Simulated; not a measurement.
# Al₂O₃: states at the band edges and the Seebeck coefficient

Corundum (Al₂O₃) in the trigonal space group R3̄c, a = 4.761 Å and c = 12.996 Å. The bands were computed in the unnamed code with r²SCAN on 12 × 12 × 12 k-points. Transport follows from them with one relaxation time τ for all states and with bands that stay as they are when carriers are added. The cell is the measured one.

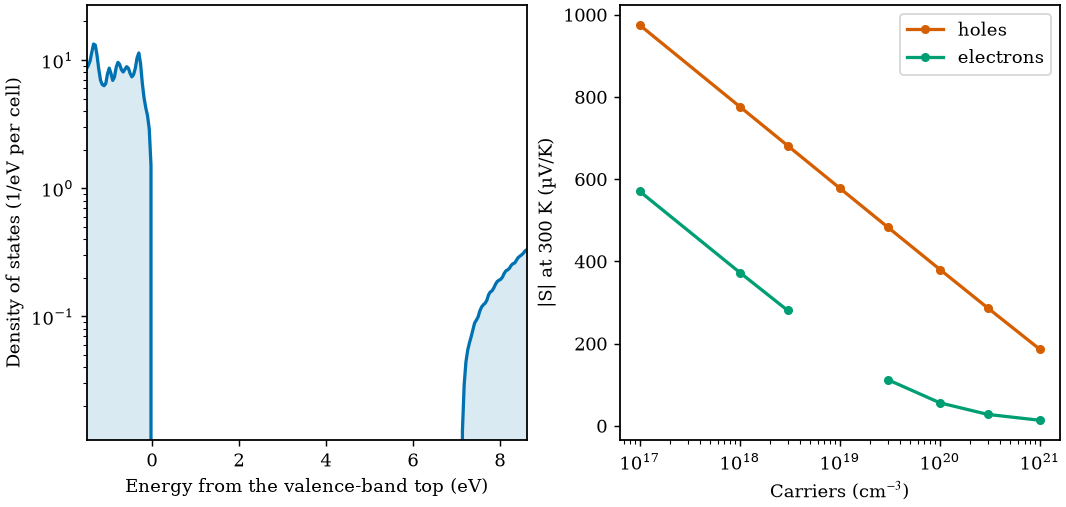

The computed gap is 7.13 eV; gaps from r²SCAN are as a rule too small. Within 0.3 eV of the edges of the gap the cell has 1.6 states below and 0.017 above, both spins counted. Where an edge holds more states, the same number of carriers leaves the Fermi level further out of the band, so |S| is larger for holes: 380 against 56 µV/K for electrons at 10²⁰ cm⁻³. A crystal with so wide a gap can hardly be doped like this; the curves show what its bands alone would give. Points that the mesh of k-points doesn't resolve are missing.

Measured cost of this study's runs, whether or not they are used above (unnamed code, r2SCAN, Al2O3, 10 atoms, k-mesh 6×6×6, cutoff 500 eV), all on 4 threads of Arm Neoverse N1, shared host:

| run | dense mesh | wall time |
| --- | --- | --- |
| SCF | – | 7.9 s |
| SCF, dense-mesh levels and bands, from a saved state | 12×12×12 | 26 s |
| SCF and states at listed k-points, from a saved state | – | 21 s |
